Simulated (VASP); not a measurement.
## A VASP study of Beryllium (r2SCAN + rVV10): structure first, properties next

Aim: relax Beryllium with r2SCAN + rVV10, compute its properties on that cell and hold them against experiment. The steps: relaxing cell and atoms (r2SCAN + rVV10), second relaxation, single point with fields (r2SCAN + rVV10), bands along the symmetry lines (r2SCAN + rVV10), density of states (r2SCAN + rVV10), optical spectrum (r2SCAN + rVV10), zone-centre phonons (r2SCAN + rVV10) and self-consistent run (r2SCAN + rVV10), changed input. The start is a cell from a database of measured crystal structures.

Program: VASP 6.6.1. Level of theory: r2SCAN with rVV10; plane waves and PAW (Be). Results are calculated unless marked as measured.

Experimental background.

“D retention and material defects probed using Raman microscopy in JET limiter samples and beryllium-based synthesized samples” (2021, arxiv:2109.15077) quotes from earlier work for Be, hexagonal close-packed (crystalline beryllium, reference value from earlier work): Raman mode (E2g) 455 cm⁻¹ [literature value quoted in the methods section; measurement temperature and sample not …].

Report form: the programs' logs are mostly left out.

## 1. Starting point

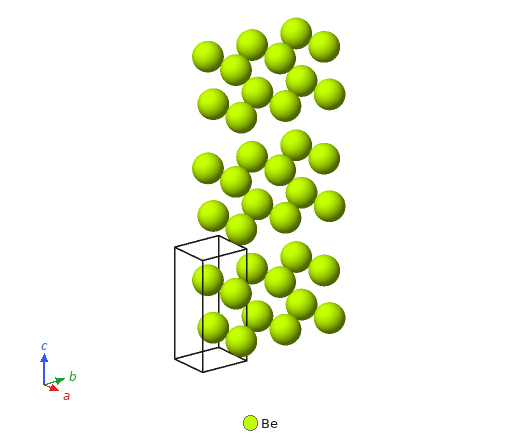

The cell as given, slightly off an axis (beryllium green). 2×3×3 cells are drawn.

## 2. Relaxing cell and atoms (r2SCAN + rVV10)

The start need not lie at this functional's minimum. ISIF = 3 frees volume, shape and positions, and EDIFFG sets the threshold on forces and stress at which the search stops. r2SCAN adds the kinetic-energy density, costs more than a GGA and is run with LASPH. LUSE_VDW switches on a nonlocal correlation term for dispersion.

The input, INCAR:

```
SYSTEM = Be
PREC = Accurate
ENCUT = 400
EDIFF = 1E-06
NELM = 100
ISMEAR = 1
SIGMA = 0.2
LREAL = .FALSE.
ALGO = Normal
METAGGA = R2SCAN
LUSE_VDW = .TRUE.
IVDW_NL = 2
BPARAM = 11.95
CPARAM = 0.0093
LASPH = .TRUE.
NBANDS = 8
LORBIT = 11
LWAVE = .FALSE.
LCHARG = .FALSE.
KPAR = 2
IBRION = 2
NSW = 60
ISIF = 3
EDIFFG = -0.01
```

The input, POSCAR:

```
Be
1.0
    2.2853000000      0.0000000000      0.0000000000
   -1.1426500000      1.9791278553      0.0000000000
    0.0000000000      0.0000000000      3.5842000000
Be
2
Direct
    0.3333333333      0.6666666667      0.2500000000
    0.6666666667      0.3333333333      0.7500000000
```

The input, KPOINTS:

```
Automatic mesh
0
Gamma
11 11 6
0 0 0
```

PAW data sets: Be (PBE family, release 64).

Command:

```bash
$ mpirun -np 2 vasp_std
```

Run time: 38 s. Hardware: 2 MPI ranks of AMD EPYC 7R43, shared host; peak memory 0.26 GiB; 74 s of CPU time.

The k-mesh is coarse for a metal. The PAW data sets were made with PBE, which is usual practice but a small mismatch for other functionals. The run keeps the 24 symmetry operations of its start, so it cannot find a distortion of lower symmetry.

The steps of the relaxation:

```
step  energy less that of the first step (eV)  largest force (eV/Å)  pressure (GPa)  volume (Å³)
   1                                   0.0000                0.0000           -2.83        16.21
   2                                  -0.0037                0.0000           -0.39        15.88
   3                                  -0.0038                0.0000            0.02        15.82
   4                                  -0.0038                0.0000            0.08        15.82
   5                                  -0.0038                0.0000            0.03        15.82
```

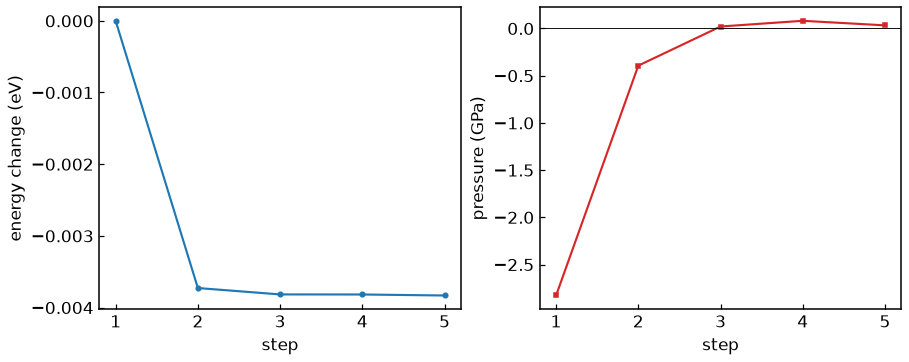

Energy and pressure along the relaxation.

```
conventional cell, symmetrised  before  after  change
                         a (Å)   2.285  2.262  -1.0 %
                         b (Å)   2.285  2.262  -1.0 %
                         c (Å)   3.584  3.569  -0.4 %
              volume (Å³/atom)    8.11   7.91  -2.4 %
```

Final coordinates:

```xyz
2
Lattice="2.2625 0.0000 0.0000 -1.1312 1.9594 0.0000 0.0000 0.0000 3.5688" Properties=species:S:1:pos:R:3 pbc="T T T"
Be    0.0000    1.3062    0.8922
Be    1.1312    0.6531    2.6766
```

Numbers from this step:

```
electrons                       : 4
bands                           : 8
irreducible k-points            : 64
symmetry operations             : 24
free energy (TOTEN)             : -8.661 eV
energy at zero smearing         : -8.660 eV
Fermi energy                    : 7.482 eV
pressure                        : 0.03270 GPa
metallic                        : yes
SCF cycles over all ionic steps : 24
```

It ends with forces that vanish by symmetry and a pressure of 0.03 GPa. The volume lies -2.4 % from that of the database's start, which holds the thermal and zero-point expansion of its experiment.

## 3. Second relaxation

The basis stayed that of the start cell while the cell moved. A rerun from the cell reached resets it; the error of the finite cutoff stays.

INCAR is that of step 2.

The input, POSCAR:

```
Be
1.0
    2.2624682218      0.0000000000      0.0000000000
   -1.1312341109      1.9593549553      0.0000000000
    0.0000000000      0.0000000000      3.5688030367
Be
2
Direct
    0.3333333333      0.6666666667      0.2500000000
    0.6666666667      0.3333333333      0.7500000000
```

KPOINTS is that of step 2.

Command:

```bash
$ mpirun -np 2 vasp_std
```

The job ended after 14 s (2 MPI ranks; peak memory 0.24 GiB; 26 s of CPU time).

Little changed from the start: no atom moved by 0.005 Å and no cell edge by 0.1 %.

This step gave:

| Property | Result |
| --- | --- |
| free energy (TOTEN) | -8.660 eV |
| pressure | 0.03659 GPa |
| SCF cycles over all ionic steps | 10 |

It ends with forces that vanish by symmetry and a pressure of 0.04 GPa. The volume moved by under 0.01 %: the run met its threshold at the first step.

## 4. Single point with fields (r2SCAN + rVV10)

A single point on the relaxed cell gives a clean self-consistent state, with density, ELF and potential written out.

Edit INCAR of step 3 so:

```diff
@@ -18,7 +18,5 @@
 LWAVE = .FALSE.
-LCHARG = .FALSE.
-KPAR = 2
-IBRION = 2
-NSW = 60
-ISIF = 3
-EDIFFG = -0.01
+LCHARG = .TRUE.
+ISIF = 2
+LELF = .TRUE.
+LVHAR = .TRUE.
```

POSCAR is that of step 3.

KPOINTS is that of step 3.

Command:

```bash
$ mpirun -np 2 vasp_std
```

Run time: 12 s. Hardware: 2 MPI ranks; peak memory 0.21 GiB; 22 s of CPU time.

This step gave:

- SCF cycles: 10

Valence electrons inside each PAW sphere by angular momentum. Sphere charges, by row:

```
atom  s (e)  p (e)  d (e)  tot (e)
 Be1  0.406  0.764      0     1.17
 Be2  0.406  0.764      0     1.17
```

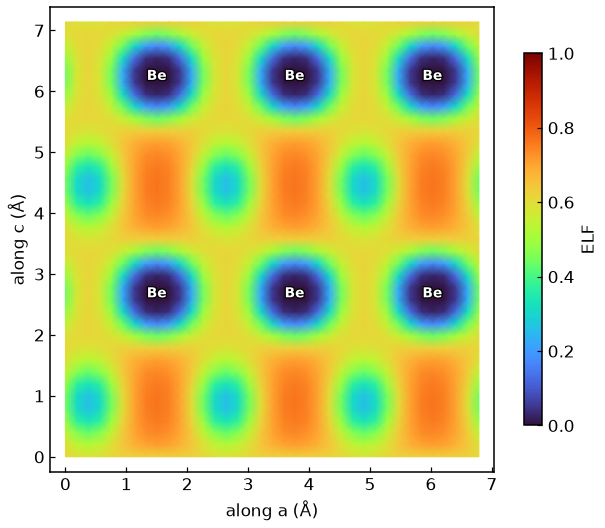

ELF in the ac plane at fractional y = 0.333, with atoms of Be within 0.2 Å of it. It is the smooth field of the valence electrons, not physical close to the nuclei.

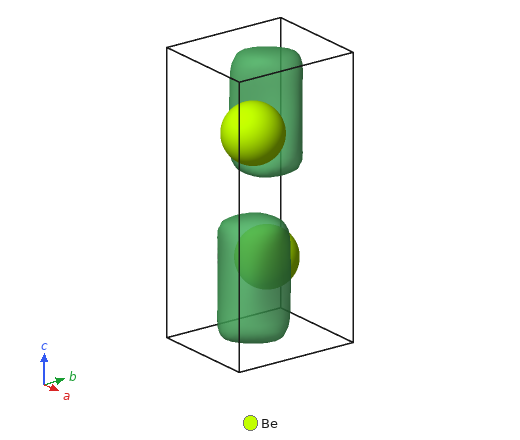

Surface of ELF = 0.68.

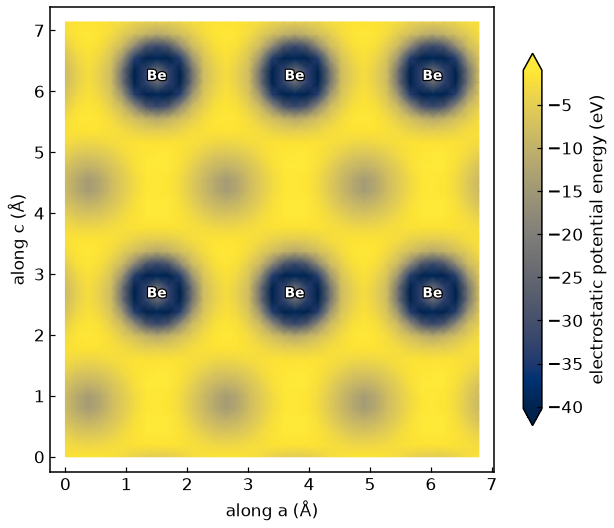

Electrostatic potential energy in the ac plane at fractional y = 0.333, with atoms of Be within 0.2 Å of it. With pseudopotentials it is smooth inside the atoms' cores, unlike the true potential.

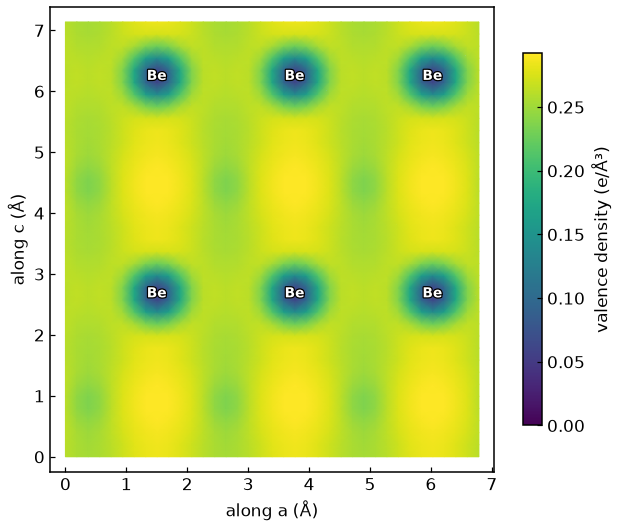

Valence density in the ac plane at fractional y = 0.333, with atoms of Be within 0.2 Å of it. It is the smooth field of the valence electrons, not physical close to the nuclei.

In this run the pressure is 0.04 GPa, small enough to go on.

## 5. Bands along the symmetry lines (r2SCAN + rVV10)

The mesh alone shows little of the dispersion and can miss band extrema, so KPOINTS_OPT adds a path through the symmetry points after the self-consistent cycle.

Edit INCAR of step 4 so:

```diff
@@ -15,8 +15,6 @@
 LASPH = .TRUE.
-NBANDS = 8
+NBANDS = 14
 LORBIT = 11
 LWAVE = .FALSE.
-LCHARG = .TRUE.
-ISIF = 2
-LELF = .TRUE.
-LVHAR = .TRUE.
+LCHARG = .FALSE.
+KPAR = 2
```

POSCAR is that of step 4.

KPOINTS is that of step 4.

The input, KPOINTS_OPT:

```
Line mode
16
Line-mode
Reciprocal
  0.00000000   0.00000000   0.00000000 GAMMA
  0.50000000   0.00000000   0.00000000 M

  0.50000000   0.00000000   0.00000000 M
  0.33333333   0.33333333   0.00000000 K

  0.33333333   0.33333333   0.00000000 K
  0.00000000   0.00000000   0.00000000 GAMMA

  0.00000000   0.00000000   0.00000000 GAMMA
  0.00000000   0.00000000   0.50000000 A

  0.00000000   0.00000000   0.50000000 A
  0.50000000   0.00000000   0.50000000 L

  0.50000000   0.00000000   0.50000000 L
  0.33333333   0.33333333   0.50000000 H

  0.33333333   0.33333333   0.50000000 H
  0.00000000   0.00000000   0.50000000 A

  0.50000000   0.00000000   0.50000000 L
  0.50000000   0.00000000   0.00000000 M

  0.33333333   0.33333333   0.00000000 K
  0.33333333   0.33333333   0.50000000 H
```

Command:

```bash
$ mpirun -np 2 vasp_std
```

The job ended after 30 s (2 MPI ranks; peak memory 0.27 GiB; 58 s of CPU time).

Numbers from this step:

| Item | Value |
| --- | --- |
| bands | 14 |
| pressure | 0.03660 GPa |

The electronic bands at the labelled points (eV, zero at the Fermi level; # counts the bands kept):

```
    point      #1      #2     #3     #4     #5     #6
        Γ  -12.59   -5.13   0.67  17.01  17.01  20.03
        M   -5.75   -3.72   3.57   6.41   6.82   9.88
        K   -3.07   -1.43  -1.43   6.84   6.84   6.91
        Γ  -12.59   -5.13   0.67  17.01  17.01  20.03
        A  -10.26  -10.26  10.99  10.99  18.81  18.81
        L   -4.22   -4.22   1.20   1.20  12.66  12.66
        H   -1.51   -1.51  -0.05  -0.05   6.28   6.28
        A  -10.26  -10.26  10.99  10.99  18.81  18.81
jump to L   -4.22   -4.22   1.20   1.20  12.66  12.66
        M   -5.75   -3.72   3.57   6.41   6.82   9.88
jump to K   -3.07   -1.43  -1.43   6.84   6.84   6.91
        H   -1.51   -1.51  -0.05  -0.05   6.28   6.28
```

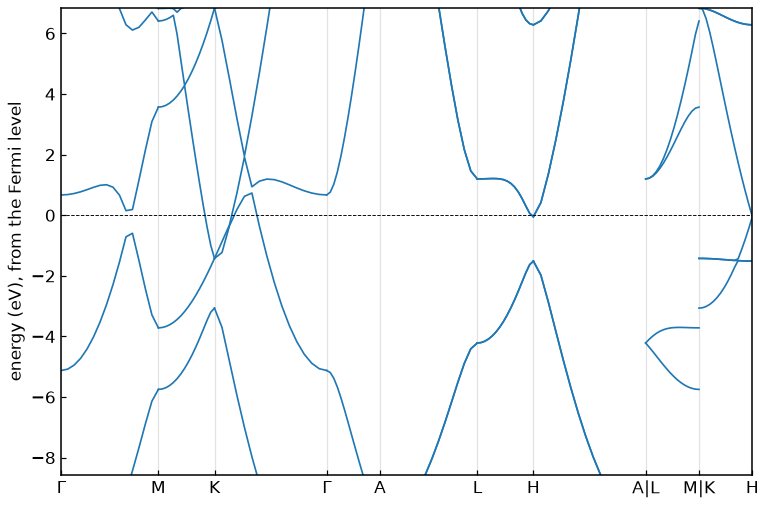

Electronic bands along the path.

There is no gap at this level.

Of the bands kept, 3 cross the Fermi level on this path.

## 6. Density of states (r2SCAN + rVV10)

Here the states are counted by energy and projected on the atoms. The mesh is finer than in the run before.

Edit INCAR of step 5 so:

```diff
@@ -5,3 +5,3 @@
 NELM = 100
-ISMEAR = 1
+ISMEAR = -5
 SIGMA = 0.2
@@ -20 +20,2 @@
 KPAR = 2
+NEDOS = 2001
```

POSCAR is that of step 5.

The input, KPOINTS:

```
Automatic mesh
0
Gamma
17 17 9
0 0 0
```

Command:

```bash
$ mpirun -np 2 vasp_std
```

Run time: 35 s. Hardware: 2 MPI ranks; peak memory 0.28 GiB; 68 s of CPU time.

With tetrahedra the forces and stress of a metal are not exact derivatives of the energy.

This step gave:

| Quantity | Value |
| --- | --- |
| SCF cycles | 9 |
| irreducible k-points | 165 |
| free energy (TOTEN) | -8.674 eV |
| Fermi energy | 7.074 eV |
| pressure | 0.1034 GPa |
| DOS at the Fermi level | 0.1185 states/eV/cell |

The density of states has structure finer than the step of the table below, so its rows give means over 1 eV, whole bins alone (the curve runs from -12.0 to 7.88 eV). Peaks (eV: height): total -2.6: 0.576, -0.1: 0.235, 2.0: 0.983, 6.5: 0.789; Be p -3.1: 0.282, -0.1: 0.122, 2.1: 0.352, 6.5: 0.311; Be s -10.3: 0.108, -2.6: 0.0634, 2.0: 0.193, 6.7: 0.163.

States under -12.0 eV and over 7.9 eV are left out. Density of states against energy, zero at the Fermi level; means over each step; values in states/eV/cell:

```
energy (eV)  total    Be p     Be s
        -11  0.161  0.0130   0.0818
        -10  0.227  0.0314    0.101
         -9  0.267  0.0527    0.103
         -8  0.315  0.0798    0.104
         -7  0.359   0.111   0.0975
         -6  0.420   0.156   0.0874
         -5  0.496   0.217   0.0706
         -4  0.466   0.227   0.0446
         -3  0.513   0.259   0.0447
         -2  0.415   0.215   0.0313
         -1  0.241   0.128   0.0151
          0  0.124  0.0662  0.00568
          1  0.170  0.0795   0.0154
          2  0.778   0.284    0.141
          3  0.514   0.206   0.0760
          4  0.452   0.187   0.0603
          5  0.427   0.186   0.0501
          6  0.431   0.187   0.0590
          7  0.688   0.284    0.131
```

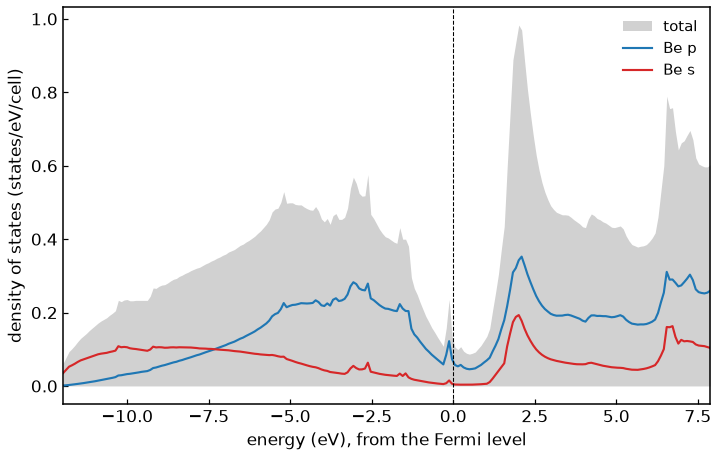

Density of states, plotted against energy.

The finer mesh and the other smearing move the Fermi level by -0.41 eV from the 11×11×6 run, one measure of the sampling error in the zero of the bands above. Of the states within 0.3 eV of the Fermi level, the largest shares in the PAW spheres are Be p 53 %. The rest lies in smaller channels or between the spheres.

## 7. Optical spectrum (r2SCAN + rVV10)

LOPTICS sums transitions from filled to empty bands. NBANDS is raised for it.

Edit INCAR of step 6 so:

```diff
@@ -5,3 +5,3 @@
 NELM = 100
-ISMEAR = -5
+ISMEAR = 1
 SIGMA = 0.2
@@ -15,3 +15,3 @@
 LASPH = .TRUE.
-NBANDS = 14
+NBANDS = 18
 LORBIT = 11
@@ -20,2 +20,4 @@
 KPAR = 2
-NEDOS = 2001
+LOPTICS = .TRUE.
+NEDOS = 1500
+CSHIFT = 0.1
```

POSCAR is that of step 6.

KPOINTS is that of step 6.

Command:

```bash
$ mpirun -np 2 vasp_std
```

Elapsed: 45 s, on 2 MPI ranks; peak memory 0.31 GiB; 89 s of CPU time.

These are independent-particle spectra without excitons or local fields, and fine structure depends on the mesh and on CSHIFT. The intraband (Drude) part is not in this spectrum.

This step gave:

```yaml
scf_cycles: 10
bands: 18
free_energy_toten: -8.673 eV
energy_at_zero_smearing: -8.673 eV
fermi_energy: 7.065 eV
pressure: 0.1240 GPa
```

The imaginary dielectric function has structure finer than the step of the table below, so its rows give means over 1 eV, whole bins alone (the curve runs from 0 to 25.0 eV). Peaks (eV: height): xx 0.2: 649; zz 0.2: 122, 1.3: 39.3.

The imaginary dielectric function by photon energy; means over each step:

```
photon energy (eV)     xx     zz
                 1   26.3   16.4
                 2   13.0   17.9
                 3   22.3   16.4
                 4   16.6   16.7
                 5   15.8   16.1
                 6   7.90   9.32
                 7   4.64   6.67
                 8   3.19   2.47
                 9   2.30   2.38
                10   1.33   2.04
                11   1.08   1.46
                12  0.833  0.748
                13  0.540  0.538
                14  0.560  0.516
                15  0.410  0.459
                16  0.475  0.361
                17  0.366  0.264
                18  0.289  0.334
                19  0.276  0.292
                20  0.224  0.256
                21  0.221  0.214
                22  0.177  0.177
                23  0.156  0.190
                24  0.133  0.139
```

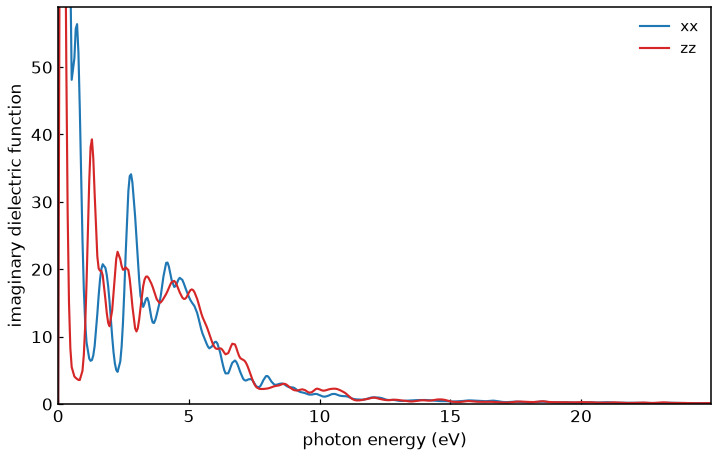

Imaginary dielectric function, plotted against photon energy. Below 1 eV the curve runs off the scale.

Real dielectric function against photon energy:

```
photon energy (eV)       xx       zz
                 0      895      188
                 2    0.699     14.4
                 4     6.21     4.52
                 6    -6.54    -6.04
                 8    -3.66    -3.70
                10    -2.56    -2.19
                12    -1.20    -1.39
                14   -0.694   -0.673
                16   -0.332   -0.376
                18  -0.0660  -0.0298
                20    0.143    0.137
                22    0.244    0.284
                24    0.347    0.331
```

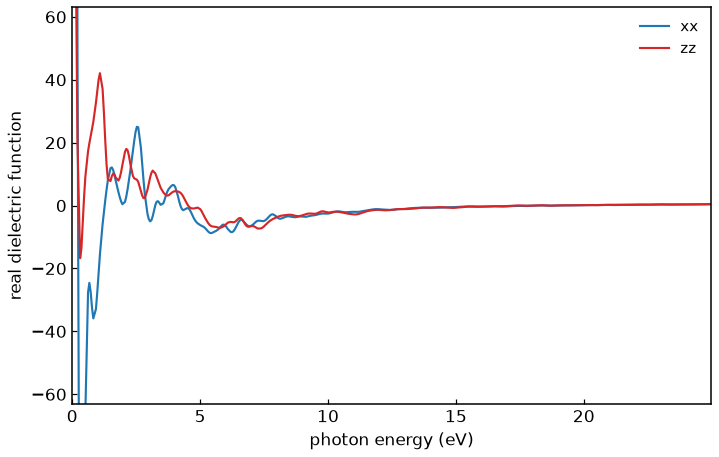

Real dielectric function against photon energy. Below 1 eV the curve runs off the scale.

## 8. Zone-centre phonons (r2SCAN + rVV10)

Zone-centre modes test whether the atoms sit at a minimum within this cell. IBRION = 6 takes the force constants from differences of forces between displaced cells, so the forces must be tight.

The input, INCAR:

```
SYSTEM = Be
PREC = Accurate
ENCUT = 400
EDIFF = 1E-08
NELM = 100
ISMEAR = 1
SIGMA = 0.2
LREAL = .FALSE.
ALGO = Normal
METAGGA = R2SCAN
LUSE_VDW = .TRUE.
IVDW_NL = 2
BPARAM = 11.95
CPARAM = 0.0093
LASPH = .TRUE.
NBANDS = 8
LORBIT = 11
LWAVE = .FALSE.
LCHARG = .FALSE.
KPAR = 2
IBRION = 6
NFREE = 2
POTIM = 0.015
ISIF = 2
NSW = 1
```

POSCAR is that of step 7.

The input, KPOINTS:

```
Automatic mesh
0
Gamma
19 19 11
0 0 0
```

Command:

```bash
$ mpirun -np 2 vasp_std
```

Wall time 4.3 min (2 MPI ranks); peak memory 0.5 GiB; 8.6 min of CPU time.

The last energy, forces, stress and levels in OUTCAR belong to the last displaced cell, not to the cell of POSCAR.

This step gave:

| Item | Value |
| --- | --- |
| bands | 8 |
| irreducible k-points | 240 |
| pressure of the cell | 0.05080 GPa |
| largest force of the cell | 0 eV/Å |

Modes at Γ:

```
mode  frequency (cm⁻¹)  symmetry
   1               0.0  acoustic
   2               0.0  acoustic
   3               0.0  acoustic
   4             475.9       E2g
   5             475.9       E2g
   6             720.8        Bg
```

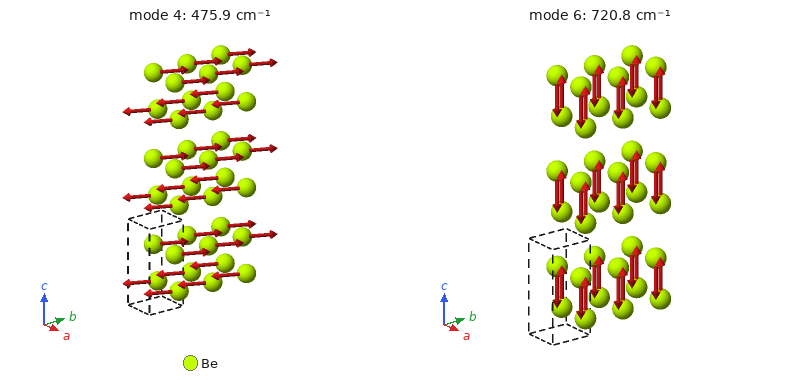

Displacement patterns of modes 4 and 6 at Γ; arrows are exaggerated. 2×3×3 cells are drawn.

The three acoustic modes come out at zero, and all others are real. By the characters of their eigenvectors the optical modes sort into (cm⁻¹) Raman active: E2g 476; silent: Bg 721. B labels carry no number here, since it depends on the setting of the axes. With a centre of inversion no mode is active in both.

## 9. Self-consistent run (r2SCAN + rVV10), changed input

A single point gives energy, forces and stress at these settings. Some settings are moved from the usual, to see what they do.

Edit INCAR of step 8 so:

```diff
@@ -1,5 +1,5 @@
 SYSTEM = Be
-PREC = Accurate
+PREC = Low
 ENCUT = 400
-EDIFF = 1E-08
+EDIFF = 1E-06
 NELM = 100
@@ -20,6 +20,2 @@
 KPAR = 2
-IBRION = 6
-NFREE = 2
-POTIM = 0.015
 ISIF = 2
-NSW = 1
```

POSCAR is that of step 8.

The input, KPOINTS:

```
Automatic mesh
0
Gamma
14 14 8
0 0 0
```

Command:

```bash
$ mpirun -np 2 vasp_std
```

Run time: 8 s. Hardware: 2 MPI ranks; peak memory 0.19 GiB.

The run converged; its settings lie outside those of the reference runs, so its numbers are set aside.

Against the sound run on this cell (optical spectrum (r2SCAN + rVV10)) the energy at zero smearing moves by +3.4 meV an atom and the pressure by -0.01 GPa.

Settings moved from the usual: k-mesh = 14×14×8 and PREC = Low.

The mesh holds 120 irreducible points against 165. PREC = Low changes the FFT grids.

## 10. Results

```yaml
relaxed_volume: 7.910 Å³/atom
relaxed_conventional_cell_a_b_c: 2.262, 2.262, 3.569 Å; angles 90.0, 90.0, 120.0°
space_group_after_relaxing_within_0p02_a: P6_3/mmc (No. 194)
band_gap: none, a metal
dos_at_the_fermi_level: 0.118 states/eV/cell
highest_zone_centre_mode: 721 cm⁻¹
```

In words: With r2SCAN + rVV10, Beryllium relaxes to 7.910 Å³/atom in space group P6_3/mmc (held by the symmetry of the run) and comes out as a metal. Against the listed cell the volume lies -2.4 % (a -1.0 %, c -0.4 %). Bands along the symmetry lines (r2SCAN + rVV10): Of the bands kept, 3 cross the Fermi level on this path. Zone-centre phonons (r2SCAN + rVV10): The highest mode in this list at Γ lies at 720.8 cm⁻¹. The k-sampling is coarse for a metal, so the Fermi level, pressures and the shape of the cell carry errors. Modes at Γ alone can't show that the crystal is stable at other wave vectors. No search among competing phases was made. All values are for a static lattice at zero temperature.

Computed beside measured:

| quantity | measured | r2SCAN with rVV10 |
| --- | --- | --- |
| Raman mode, E2g (cm⁻¹) | 455 | 476 (+4.6 %) |

Measured values from arxiv:2109.15077 (2021).

Verdict: The Raman mode is off by +4.6 %: fair agreement. The grades are ours: good and fair within 3 and 7 % for the Raman mode. Zero-point motion and thermal expansion are not in the computed Raman mode.

[Lines on the potential files, build, host, timing and source positions are cut from VASP's logs without a mark.]

[Logs are printed without paths, hosts, clocks, repeated set-up lines and the standing remarks that a program may print on its own settings, such as how far it seeks lower states.]

[Hosts, paths, dates, database ids (printed as entryN), source tags and the programs' standing remarks are cut or masked in the printed files.]

[A measured line is paired with the nearest computed mode of its activity, which favours agreement.]

[In band tables of VASP the shares of atoms and orbitals are scaled to a sum of 1 inside the atoms' spheres.]
